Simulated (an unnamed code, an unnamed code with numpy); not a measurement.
**Electron–phonon renormalisation of the gap of MgO (Periclase)**

Aim: by how much do lattice vibrations shift the gap of MgO (Periclase) at 0 K and on heating? The cell was relaxed beforehand at this level; its volume lies 0.2 % under that of the starting entry.

Main program and level: unnamed code; DFT PBEsol, scalar-relativistic, plane waves, PAW.

The experiments to compare with:

For MgO, rocksalt (phase in multiphase steam-pyrolysed phosphate tailings), “Study on Pyrolysis Characteristics of Phosphate Tailings under H2O Atmosphere” (2024, pmc:11084758) gives, by powder XRD, Rietveld refinement: lattice constant a 4.21322 ± 5e-05 Å [refined as one phase in multiphase pyrolysed phosphate tailings, not a pure sample].

For MgO, rocksalt (bulk crystal), “Electronic structure of alkaline earth and post-transition metal oxides” (2009, arxiv:0908.1581) quotes earlier work: band gap (literature experimental gap) 7.83 eV [Literature value based on experiment; other listed experimental values range from 7.7 to …].

For MgO, rocksalt (wedged single crystal slab, 295 K), “Infrared Optical Properties of Ferropericlase (Mg1-xFexO): Experiment and Theory” (2007, arxiv:0704.2267) gives, by infrared reflectance, oscillator fit: infrared mode (TO phonon at Gamma (T1u)) 396.5 cm⁻¹.

This is a report of a sequence of runs, with most program output left out.

The database entry behind the starting cell differs from later determinations by our own check (about 0.1 % long), so it need not match the best structure at ambient conditions.

## Step 1: Set-up

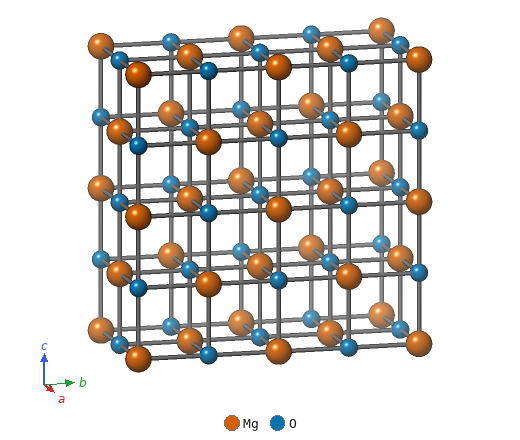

The starting structure, seen slightly off an axis (magnesium orange, oxygen blue). 1×2×2 cells are drawn. This picture shows the conventional cell, with its axes. Some periodic images of atoms are drawn too.

## Step 2: Tighter thresholds

The runs that follow take small differences, which need a base closer to rest than an ordinary relaxation gives.

The input, input.yaml:

```yaml
crystal:
  lattice:
    - [0.0, 2.1071293803, 2.1071293803]
    - [2.1071293803, 0.0, 2.1071293803]
    - [2.1071293803, 2.1071293803, 0.0]
  atoms:
    - { symbol: Mg, position: [0.0, 0.0, 0.0] }
    - { symbol: O, position: [0.5, 0.5, 0.5] }
kpoints:
  mp_grid: { grid: [10, 10, 10] }
hamiltonian:
  xc: pbesol
scf:
  occupations: { method: fixed }
output:
  forces: true
  stress: true
  eigenvalues: true
relax:
  adjacent_minimum: "off"
  f_tol: 0.001
  max_steps: 60
  cell: { stress_tol: 0.01 }
```

Started as:

```console
dft run input.yaml --threads 16 --pin off --max-ram 61440MiB --backend cuda --events-out ev --progress --plain --runs-dir out
```

It took 1.9 s on 1 × NVIDIA GB200 with 16 threads of Arm Neoverse V2, shared host; peak memory 0.98 GiB; 3.2 s of CPU time.

Little changed from the start: no atom moved by 0.005 Å and no cell edge by 0.1 %.

This step gave:

```yaml
free_energy: -2475.8714 eV
pressure: -0.009412 GPa
energy_per_atom: -1237.9357 eV
volume_per_atom: 9.355 Å³
vbm_k: 0, 0, 0
cbm_k: 0, 0, 0
gap_on_the_ground_state_mesh: 4.619 eV
direct_gap_on_the_ground_state_mesh: 4.619 eV
```

## Step 3: Curvature at the band edges

The curvature is taken from levels at small steps around each extremum, in 13 directions and at two step lengths.

The input, input.yaml:

```yaml
crystal:
  lattice:
    - [0.0, 2.1070990696, 2.1070990696]
    - [2.1070990696, 0.0, 2.1070990696]
    - [2.1070990696, 2.1070990696, 0.0]
  atoms:
    - { symbol: Mg, position: [0.0, 0.0, 0.0] }
    - { symbol: O, position: [0.5, 0.5, 0.5] }
kpoints:
  mp_grid: { grid: [10, 10, 10] }
hamiltonian:
  xc: pbesol
scf:
  occupations: { method: gaussian, width: 0.01 }
  n_extra_bands: 8
output:
  eigenvalues: true
  eigenstates:
    kpoints:
      - [0.0, 0.0, 0.0]
      - [0.0, 0.002682842, 0.002682842]
      - [0.002682842, 0.0, 0.002682842]
      - [0.002682842, 0.002682842, 0.0]
      - [0.001897056, 0.001897056, 0.003794111]
      - [-0.001897056, 0.001897056, 0.0]
      - [0.001897056, 0.003794111, 0.001897056]
      - [-0.001897056, 0.0, 0.001897056]
      [... 98 more points cut here ...]
checkpoint:
  read: start.run
  write: ck
  compress: false
  write_wavefunctions: false
  write_every: 100000
```

Elapsed: 1.4 s, on 1 × NVIDIA GB200 with 16 threads; peak memory 0.97 GiB; 2.1 s of CPU time.

Numbers from this step:

- gap: 4.619 eV
- least direct gap at the extrema: 4.619 eV

Principal masses from central differences at 0.008 and 0.03 1/Å; none where several bands meet, where no mass tensor could be fitted or where the gap at the point is too small for a parabola. Band extrema:

```
      band    point  k1  k2  k3  valleys in the zone  degeneracy  E - E_VBM (eV)  direct gap there (eV)  m1 (m_e)  m2 (m_e)  m3 (m_e)  DOS mass of one valley (m_e)  conductivity mass (m_e)  non-parabolicity (1/eV)
conduction  (0,0,0)   0   0   0                    1           1           4.619                  4.619     0.341     0.341     0.341                         0.341                    0.341                        -
   valence  (0,0,0)   0   0   0                    1           3               0                  4.619         -         -         -                             -                        -                        -
```

Cartesian directions of the cell. Directional masses, by row:

```
      band    point  branch from the edge  offset from the edge (eV)  m along 100 (m_e)  m along 010 (m_e)  m along 001 (m_e)  m along 110 (m_e)  m along 101 (m_e)  m along 011 (m_e)  m along 111 (m_e)
conduction  (0,0,0)                     1                          0              0.341              0.341              0.341              0.341              0.341              0.341              0.341
   valence  (0,0,0)                     1                          0               2.08               2.08               2.08               5.65               5.65               5.65                3.6
   valence  (0,0,0)                     2                          0               2.08               2.08               2.08               2.08               2.08               2.08                3.6
   valence  (0,0,0)                     3                          0              0.381              0.381              0.381              0.342              0.342              0.342               0.33
```

The refined gap is 4.619 eV, within a few meV of the value on the ground-state mesh. The valence top is threefold here, which spin–orbit coupling would split.

## Step 4: Linear response at Γ

Polar scattering is set by the two dielectric constants and the longitudinal optical modes, which linear response at the zone centre gives.

input.yaml, the sections that differ from step 3:

```yaml
scf:
  occupations: { method: fixed }
output:
  eigenvalues: true
phonons:
  method: dfpt
  dielectric: true
  rigid_motions: translations
# crystal, kpoints, hamiltonian: as in step 3
# checkpoint: removed
```

The job ended after 2.8 s (1 × NVIDIA GB200 with 16 threads; peak memory 1.3 GiB; 12 s of CPU time).

Numbers from this step:

```
Γ frequencies : 0, 0, 0, 387.5, 387.5, 387.5 cm⁻¹ (negative: imaginary), no LO-TO term
point group   : m-3m
```

ε∞:

```
3.25 0.00 0.00
0.00 3.25 0.00
0.00 0.00 3.25
```

ε₀ (ions relaxed, fixed cell):

```
10.36  0.00  0.00
 0.00 10.36  0.00
 0.00  0.00 10.36
```

Born charge (rows field, columns displacement) (e), principal values of the symmetric part by kind of site:

```
atom  atoms with these values    low  middle   high   mean
 Mg1                        1   1.98    1.98   1.98   1.98
  O2                        1  -1.98   -1.98  -1.98  -1.98
```

In full for Mg1:

```
1.98 0.00 0.00
0.00 1.98 0.00
0.00 0.00 1.98
```

Transverse modes. Infrared lines, with heights relative to the strongest:

```
position (cm⁻¹)  label  IR intensity ((D/A)^2/amu), degenerate modes summed, relative
            388    T1u                                                            100
```

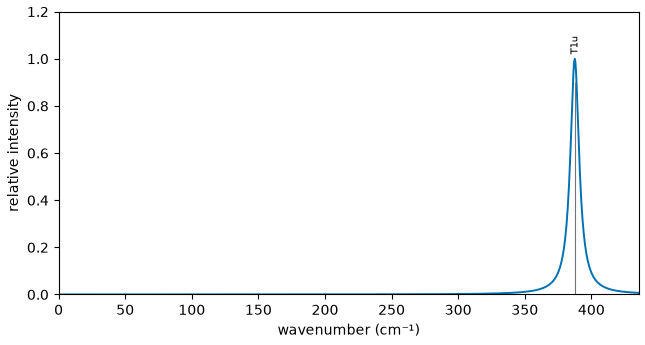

The infrared spectrum, broadened with Lorentzians of width 8 cm⁻¹; bars mark the lines.

No LO-TO term; unit eigenvectors of the mass-weighted matrix. The modes at Γ (shares of kinetic energy by element, %):

```
mode  frequency (cm⁻¹)  symmetry  Mg %  O %
   1               0.0       T1u    60   40
   2               0.0       T1u    60   40
   3               0.0       T1u    60   40
   4             387.5       T1u    40   60
   5             387.5       T1u    40   60
   6             387.5       T1u    40   60
```

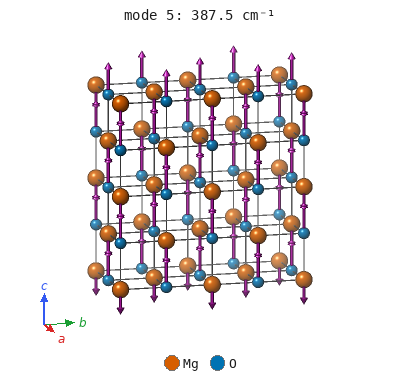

Displacement patterns of mode 5 at Γ; arrows are exaggerated. 1×2×2 conventional cells are drawn. Some periodic images of atoms are drawn too.

The ions raise the dielectric constant from 3.25 to 10.4, as means over the axes. At Γ itself the modes leave out the LO-TO term; with it the longitudinal polar modes lie above their transverse partners.

## Step 5: Phonons, q mesh 3×3×3

input.yaml, the sections that differ from step 4:

```yaml
kpoints:
  mp_grid: { grid: [12, 12, 12] }
phonons:
  method: dfpt
  qmesh: [3, 3, 3]
  temperatures: { t_max: 1000, t_step: 50 }
  qpath:
    path:
      - [[0.0, 0.0, 0.0], [0.5, 0.0, 0.5], [0.5, 0.25, 0.75], [0.375, 0.375, 0.75], [0.0, 0.0, 0.0], [0.5, 0.5, 0.5], [0.625, 0.25, 0.625], [0.5, 0.25, 0.75], [0.5, 0.5, 0.5], [0.375, 0.375, 0.75]]
      - [[0.625, 0.25, 0.625], [0.5, 0.0, 0.5]]
    npoints: 10
# crystal, hamiltonian, scf, output: as in step 4
```

The job ended after 3.3 s (1 × NVIDIA GB200 with 16 threads; peak memory 1.2 GiB).

This step gave:

```yaml
free_energy: -2475.8715 eV
eps_static_absent: rigid_motions_undeclared
lowest_frequency_on_the_path: 0 cm⁻¹
zero_point_energy: 0.1443 eV/cell
unstable_on_mesh: no
share_of_imaginary_modes: 0
highest_frequency_on_the_path_or_at_a_solved_wavevector: 691.2 cm⁻¹
mean_frequency: 387.9 cm⁻¹
mean_sound_speed: 6.068 km/s
debye_temperature_second_moment: 750 K, from the second moment of the spectrum
logarithmic_mean_frequency: 369.7 cm⁻¹
```

LO-TO term included. The phonon branches at the labelled points (cm⁻¹):

```
    point  branch 1  branch 2  branch 3  branch 4  branch 5  branch 6
        Γ         0         0         0       388       388       692
        X       282       282       398       440       440       549
        W       339       364       364       427       490       490
        K       287       376       385       409       479       514
        Γ         0         0         0       388       388       692
        L       276       276       357       357       536       561
        U       287       376       385       409       479       514
        W       339       364       364       427       490       490
        L       276       276       357       357       536       561
        K       287       376       385       409       479       514
jump to U       287       376       385       409       479       514
        X       282       282       398       440       440       549
```

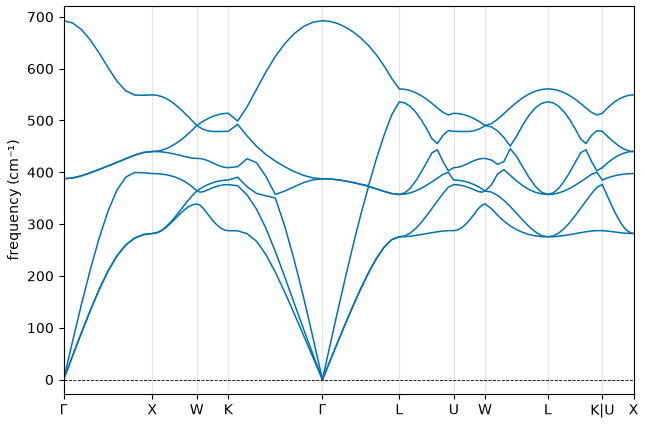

Phonon branches along the path.

The phonon density of states has structure finer than the step of the table below, so its rows give means over 50 cm⁻¹, whole bins alone (the curve runs from 5 to 695 cm⁻¹). Peaks (cm⁻¹: height): 285.0: 0.0293, 395.0: 0.0403, 425.0: 0.0326, 545.0: 0.0120.

Tetrahedra on 27 27 27, mean over bins of 10 cm⁻¹. Table of phonon density of states by wavenumber; means over each step:

```
wavenumber (cm⁻¹)  phonon density of states (1/cm⁻¹/cell)
               50                                  2.2e-4
              100                                  8.8e-4
              150                                 0.00209
              200                                 0.00430
              250                                  0.0109
              300                                  0.0181
              350                                  0.0147
              400                                  0.0293
              450                                  0.0167
              500                                 0.00604
              550                                 0.00926
              600                                 0.00456
              650                                 0.00260
```

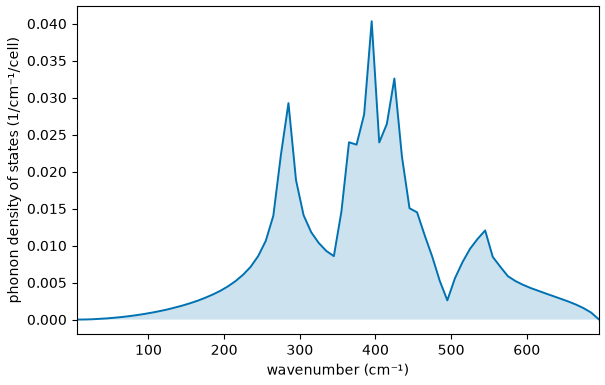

Phonon density of states, plotted against wavenumber.

## Step 6: Reference at rest, 54 atoms

The undisplaced cell with the same mesh and settings, so that errors cancel in the differences.

System of this step: MgO (Periclase). The cell holds 54 atoms: 27 Mg and 27 O. Its edges and angles: a = 8.940 Å, b = 8.940 Å, c = 8.940 Å, α = 60.0°, β = 60.0°, γ = 60.0°. It derives from MgO, repeated 3×3×3.

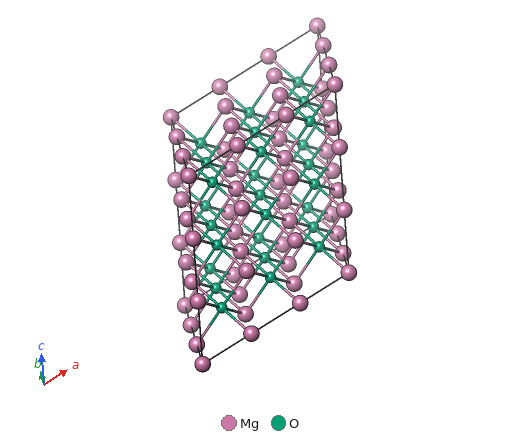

The cell of this step (magnesium pink, oxygen teal). Bonds to atoms that aren't drawn are left out. Some periodic images of atoms are drawn too.

The input, input.yaml:

```yaml
crystal:
  lattice:
    - [0.0, 6.3212972088, 6.3212972088]
    - [6.3212972088, 0.0, 6.3212972088]
    - [6.3212972088, 6.3212972088, 0.0]
  atoms:
    - { symbol: Mg, position: [0.0, 0.0, 0.0] }
    - { symbol: Mg, position: [0.3333333333, 0.0, 0.0] }
    - { symbol: Mg, position: [0.6666666667, 0.0, 0.0] }
    - { symbol: Mg, position: [0.0, 0.3333333333, 0.0] }
    - { symbol: Mg, position: [0.3333333333, 0.3333333333, 0.0] }
    - { symbol: Mg, position: [0.6666666667, 0.3333333333, 0.0] }
    - { symbol: Mg, position: [0.0, 0.6666666667, 0.0] }
    - { symbol: Mg, position: [0.3333333333, 0.6666666667, 0.0] }
[... 42 atom lines left out ...]
    - { symbol: O, position: [0.8333333333, 0.5, 0.8333333333] }
    - { symbol: O, position: [0.1666666667, 0.8333333333, 0.8333333333] }
    - { symbol: O, position: [0.5, 0.8333333333, 0.8333333333] }
    - { symbol: O, position: [0.8333333333, 0.8333333333, 0.8333333333] }
kpoints:
  mp_grid: { grid: [2, 2, 2] }
hamiltonian:
  xc: pbesol
scf:
  occupations: { method: gaussian, width: 0.01 }
  n_extra_bands: 13
output:
  stress: true
  eigenvalues: true
  eigenstates: { kpoints: [[0.0, 0.0, 0.0], [0.0, 0.0, 0.0]] }
```

Run time: 1.7 s. Hardware: 1 × NVIDIA GB200 with 16 threads; peak memory 1.2 GiB; 2.8 s of CPU time.

This step gave:

```
free energy     : -66848.5179 eV
pressure        : -0.01920 GPa
energy per atom : -1237.9355 eV
```

From the run's Fermi level; bands 1 to 216 are filled. Levels at the listed points:

```
k1  k2  k3  band 214 (eV)  band 215 (eV)  band 216 (eV)  band 217 (eV)  band 218 (eV)  band 219 (eV)
 0   0   0         -2.309         -2.309         -2.309          2.309          5.225          5.225
 0   0   0         -2.309         -2.309         -2.309          2.309          5.225          5.225
```

The run ends at a pressure of -0.02 GPa.

## Step 7: Displaced supercell, sign 1

All modes are displaced at once by their r.m.s. amplitudes at 0 K with random signs.

The input, input.yaml:

```yaml
crystal:
  lattice:
    - [0.0, 6.3212972088, 6.3212972088]
    - [6.3212972088, 0.0, 6.3212972088]
    - [6.3212972088, 6.3212972088, 0.0]
  atoms:
    - { symbol: Mg, position: [-0.0042271862, 0.0174159037, -0.0108044182] }
    - { symbol: Mg, position: [0.3421858209, -0.003229529, 0.0075327564] }
    - { symbol: Mg, position: [0.6734751619, -0.0069616708, 0.0081363219] }
    - { symbol: Mg, position: [-0.0035408897, 0.3343696319, -0.0017112735] }
    - { symbol: Mg, position: [0.3369567727, 0.3286314901, 0.005232875] }
    - { symbol: Mg, position: [0.6720495363, 0.3288499722, -0.0090414198] }
    - { symbol: Mg, position: [0.0018185408, 0.6611121355, -4.38651e-05] }
    - { symbol: Mg, position: [0.3309302767, 0.6696772023, -0.0063704569] }
[... 42 atom lines left out ...]
    - { symbol: O, position: [0.8217533464, 0.5081952461, 0.8319556939] }
    - { symbol: O, position: [0.1639727041, 0.8332192923, 0.8237710804] }
    - { symbol: O, position: [0.4931559735, 0.8386048334, 0.8345766853] }
    - { symbol: O, position: [0.8402230107, 0.8325251238, 0.8304996222] }
kpoints:
  mp_grid: { grid: [2, 2, 2] }
hamiltonian:
  xc: pbesol
scf:
  occupations: { method: gaussian, width: 0.01 }
  n_extra_bands: 13
output:
  stress: true
  eigenvalues: true
  eigenstates: { kpoints: [[0.0, 0.0, 0.0], [0.0, 0.0, 0.0]] }
```

It took 1.9 s on 1 × NVIDIA GB200 with 16 threads; peak memory 1.3 GiB.

Numbers from this step:

```yaml
free_energy: -66846.5433 eV
pressure: 1.576 GPa
energy_per_atom: -1237.8989 eV
```

From the run's Fermi level; bands 1 to 216 are filled. Levels at the listed points:

```
k1  k2  k3  band 214 (eV)  band 215 (eV)  band 216 (eV)  band 217 (eV)  band 218 (eV)  band 219 (eV)
 0   0   0         -2.269         -2.259         -2.217          2.217          4.843          4.903
 0   0   0         -2.269         -2.259         -2.217          2.217          4.843          4.903
```

The run ends at a pressure of 1.58 GPa.

## Step 8: Displaced supercell, sign -1

The mirror configuration, which cancels the odd orders.

The input, input.yaml:

```yaml
crystal:
  lattice:
    - [0.0, 6.3212972088, 6.3212972088]
    - [6.3212972088, 0.0, 6.3212972088]
    - [6.3212972088, 6.3212972088, 0.0]
  atoms:
    - { symbol: Mg, position: [0.0042271862, -0.0174159037, 0.0108044182] }
    - { symbol: Mg, position: [0.3244808457, 0.003229529, -0.0075327564] }
    - { symbol: Mg, position: [0.6598581714, 0.0069616708, -0.0081363219] }
    - { symbol: Mg, position: [0.0035408897, 0.3322970348, 0.0017112735] }
    - { symbol: Mg, position: [0.3297098939, 0.3380351766, -0.005232875] }
    - { symbol: Mg, position: [0.661283797, 0.3378166944, 0.0090414198] }
    - { symbol: Mg, position: [-0.0018185408, 0.6722211978, 4.38651e-05] }
    - { symbol: Mg, position: [0.33573639, 0.663656131, 0.0063704569] }
[... 42 atom lines left out ...]
    - { symbol: O, position: [0.8449133202, 0.4918047539, 0.8347109728] }
    - { symbol: O, position: [0.1693606292, 0.8334473744, 0.8428955862] }
    - { symbol: O, position: [0.5068440265, 0.8280618333, 0.8320899814] }
    - { symbol: O, position: [0.826443656, 0.8341415428, 0.8361670444] }
kpoints:
  mp_grid: { grid: [2, 2, 2] }
hamiltonian:
  xc: pbesol
scf:
  occupations: { method: gaussian, width: 0.01 }
  n_extra_bands: 13
output:
  stress: true
  eigenvalues: true
  eigenstates: { kpoints: [[0.0, 0.0, 0.0], [0.0, 0.0, 0.0]] }
```

Run time: 1.9 s. Hardware: 1 × NVIDIA GB200 with 16 threads; peak memory 1.3 GiB; 4.2 s of CPU time.

This step gave:

- free energy: -66846.5588 eV
- pressure: 1.566 GPa
- energy per atom: -1237.8992 eV

The run ends at a pressure of 1.57 GPa.

## Step 9: The gap's renormalisation, supercell 3×3×3

Each thermal configuration displaces all atoms of the supercell along all modes at once, with r.m.s. amplitudes and random signs, and is paired with its mirror image. A pair's edges are averaged and taken against the cell at rest. The pairs give the spread. Only the first pair of displaced runs is shown.

This step: DFT PBEsol, scalar-relativistic, plane waves, PAW (unnamed code with numpy post-processing).

This step gave:

- gap at rest: 4.619 eV
- modes left out: 0
- atoms: 54
- zero point renormalisation: -158.7 meV
- Fröhlich term left out: -374.5 meV at 0 K: isotropic Froehlich term of the waves longer than the supercell, not in the shifts above

Fixed cell; edges from the mean electrostatic potential; means over the degenerate sets; no Froehlich term for waves longer than the supercell. Renormalisation, by row:

```
T (K)  pairs of lines  gap shift (meV)  standard error (meV)  valence edge (meV)  conduction edge (meV)  potential energy (meV/atom)  harmonic value (meV/atom)  pressure change (GPa)
    0               4           -158.7                   5.6                90.9                  -67.8                        36.29                      35.73                   1.53
  300               4             -194                   6.7                 107                    -87                        50.28                      49.19                   2.13
  600               4           -299.3                   9.8               160.5                 -138.8                         85.1                      81.99                   3.61
```

Electron-phonon part at fixed cell. The gap by temperature:

```
temperature (K)  gap (eV)
              0      4.46
            300      4.42
            600      4.32
```

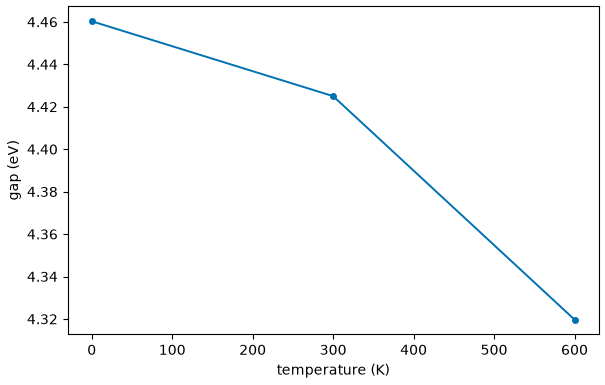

Gap against temperature.

(Continued in part 2 of 2.)

[Launcher and loader lines and one remark on files are left out of these logs.]

[Logs are printed without paths, hosts, clocks, repeated set-up lines and the standing remarks that a program may print on its own settings, such as how far it seeks lower states.]

[Hosts, paths, dates, database ids (printed as entryN), source tags and the programs' standing remarks are cut or masked in the printed files.]
